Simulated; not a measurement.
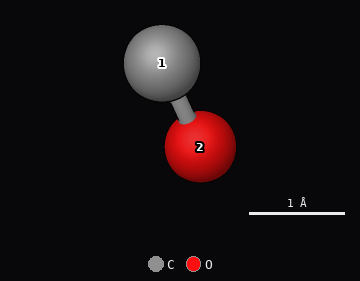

Figure 1. The input geometry (ball-and-stick view, seen at an oblique angle; atoms are numbered from 1 in the order of the input). Bond lengths as drawn: C–O 1.12 Å.

# Geometry relaxation, with input and output: CO

- system: CO
- method: RKS PBE0-D4/def2-TZVP

Figures and captions count atoms from 1; the log counts them from 0 in places.

The program's output
```
Functional definition: PBE0
  name "PBE0"
  cite "Adamo & Barone, J. Chem. Phys. 110, 6158 (1999) doi:10.1063/1.478522"
  cite "Perdew, Burke & Ernzerhof, Phys. Rev. Lett. 77, 3865 (1996) doi:10.1103/PhysRevLett.77.3865"
  parent pbe
  parameter a = 0.25
  parameter kappa = 0.804
  parameter beta = 0.06672455060314922
  exchange = (1 - a)*pbe_x(kappa = kappa, mu = beta*pi^2/3) + a*exact_x
  correlation = pbe_c(beta = beta)
331 factors; their error is unknown
mean field evaluation 1: about -3079.5643 eV, gradient 3.3e1 eV
mean field evaluation 2: about -3075.8906 eV, gradient 5.7e1 eV
mean field evaluation 4: about -3081.1590 eV, gradient 6.2e-1 eV
mean field evaluation 8: about -3081.1716 eV, gradient 1.5e-1 eV
mean field -3081.17160576 eV, -113.2309680184 hartree, gradient 2.2e-5 eV, S^2 0.000000; 0 other end points of the search recorded, 0 dependent functions left out
the calculation of the forces begins
reference -3081.17162170 eV, -113.2309686042 hartree; 7, 7 occupied and 55, 55 virtual orbitals, 331 factors
relax step   1: F+E_penalty+E_count = -3081.18020551 eV  Δ(F+E_penalty+E_count) = +0.000e0 eV  max|allowed force component| = 2.246e-1 eV/Å  Δτ_max = 0.0000 Å  (23 SCF iters, accepted)
these checks for a lower state are left out or cut short: starts, cluster_reference, orbital_swaps, neighbouring_geometries, increment
331 factors; their error is unknown
mean field evaluation 16: about -3081.1599 eV, gradient 3.0e-1 eV
mean field -3081.17184457 eV, -113.2309767946 hartree, gradient 1.9e-5 eV, S^2 0.000000; 0 other end points of the search recorded, 0 dependent functions left out
the calculation of the forces begins
reference -3081.17186052 eV, -113.2309773807 hartree; 7, 7 occupied and 55, 55 virtual orbitals, 331 factors
relax step   2: F+E_penalty+E_count = -3081.18044417 eV  Δ(F+E_penalty+E_count) = -2.387e-4 eV  max|allowed force component| = 4.521e-3 eV/Å  Δτ_max = 0.0010 Å  (28 SCF iters, accepted)
331 factors; their error is unknown
mean field evaluation 32: about -3075.8156 eV, gradient 5.7e1 eV
mean field -3081.17184457 eV, -113.2309767946 hartree, gradient 1.9e-5 eV, S^2 0.000000; 1 other end points of the search recorded, 0 dependent functions left out
the calculation of the forces begins
reference -3081.17186052 eV, -113.2309773807 hartree; 7, 7 occupied and 55, 55 virtual orbitals, 331 factors
Total energy: -3081.18046012 eV, -113.2312934103 hartree
Atom 0 at     1.240337    -0.284652     2.199417 Å, force     0.001284    -0.001616     0.004521 eV/Å
Atom 1 at     1.530542    -0.650010     3.221365 Å, force    -0.001284     0.001616    -0.004521 eV/Å
Dipole moment:     0.006863    -0.008640     0.024167 e Å
```

Trajectory as extended XYZ (Å, eV, eV/Å), 2 frames, from step=1 to step=2
```
2
Properties=species:S:1:pos:R:3:forces:R:3 step=1 energy=-3081.18021
C     1.2406   -0.2850    2.2003   -0.0638   0.0803  -0.2246
O     1.5303   -0.6497    3.2205    0.0638  -0.0803   0.2246
2
Properties=species:S:1:pos:R:3:forces:R:3 step=2 energy=-3081.18044
C     1.2403   -0.2847    2.1994    0.0013  -0.0016   0.0045
O     1.5305   -0.6500    3.2214   -0.0013   0.0016  -0.0045
```

This output came from the following input.

Input
```yaml
crystal:
  periodic: [false, false, false]
  atoms:
    - {symbol: C, position_ang: [1.240592, -0.284974, 2.200316]}
    - {symbol: O, position_ang: [1.530287, -0.649688, 3.220466]}
basis:
  gaussian: {orbitals: def2-TZVP}
hamiltonian: {xc: pbe0, dispersion: d4}
relax: {f_tol: 0.005, max_steps: 200}
```

Command:
```bash
dft run in.yaml --threads 4 --pin off --events-out ev --progress --plain --max-ram 9574MiB
```

Key numbers

- outcome: converged
- total energy: −3081.1805 eV
- mean-field energy: −3081.1719 eV
- dispersion energy: −0.0086 eV
- SCF solution under orbital rotations: stable
- largest force (length of the vector) at the end: 0.005 eV/Å
- dipole moment: 0.13 D
- hardware: 4 threads of Arm Neoverse V1, 23 GiB of memory available, shared host
- wall time: 0.55 s (CPU time 1.6 s)
- peak memory: 0.49 GiB
